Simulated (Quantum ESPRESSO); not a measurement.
# The P K absorption edge of CdPS₃: what the core hole does

CdPS₃ in the trigonal space group R3; a = 6.224 Å and c = 19.490 Å. The nearest neighbours of the P atom in question are three S at 2.02 Å and one P at 2.23 Å. Quantum ESPRESSO's XSpectra gave the spectrum, with LDA and dipole transitions into the empty bands. The lines are broadened by a Lorentzian of 0.4 eV half width that widens to 1.75 eV at 25 eV.

Both curves are for the same site and scaled to the same mean over the first 20 eV, so a change of the whole doesn't show. Each counts energy from its own lowest empty level, which the hole pulls down as well. On this axis features above it can thus move up, and out of the first few eV.

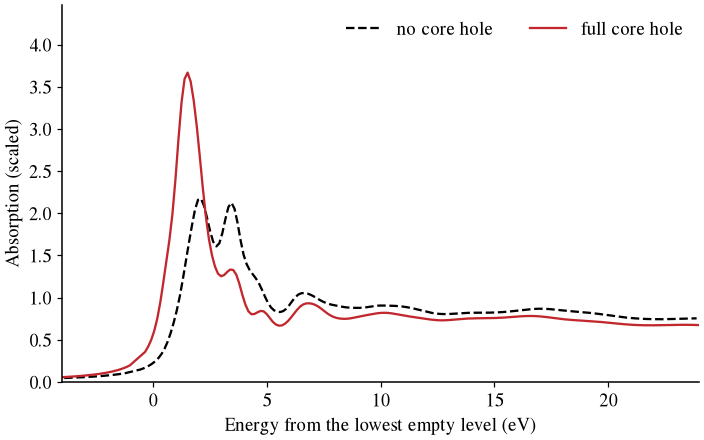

With the hole, the first 6 eV of the scaled curve hold 18 % more weight than without it. Point by point the curves differ by up to 61 % of the greatest height. One expects this: the hole pulls the empty states of its own atom down. Only 6.2 Å part a hole from its images, so a larger cell could change the shape somewhat. The crystal has two inequivalent P sites; this is the curve of one of them, while a measurement adds them all.

Unless a measurement is named, the values are calculated.

Run times and hardware (LDA, CdPS3, 10 atoms, cutoff 40 Ry), all on 4 MPI ranks of Arm Neoverse V2, shared host:

| program | run | k-mesh | core hole | wall time |
| --- | --- | --- | --- | --- |
| Quantum ESPRESSO's pw.x | SCF | 5×5×5 | – | 54 s |
| Quantum ESPRESSO's xspectra.x | absorption spectrum | 5×5×5 | – | 2.7 min |
| Quantum ESPRESSO's pw.x | SCF | 4×4×4 | FCH | 37 s |
| Quantum ESPRESSO's xspectra.x | absorption spectrum | 5×5×5 | FCH | 2.2 min |

Each time is that of one step. Some steps read the files of earlier runs, which need not all be listed here.

[This study's Quantum ESPRESSO runs used version 7.5.]
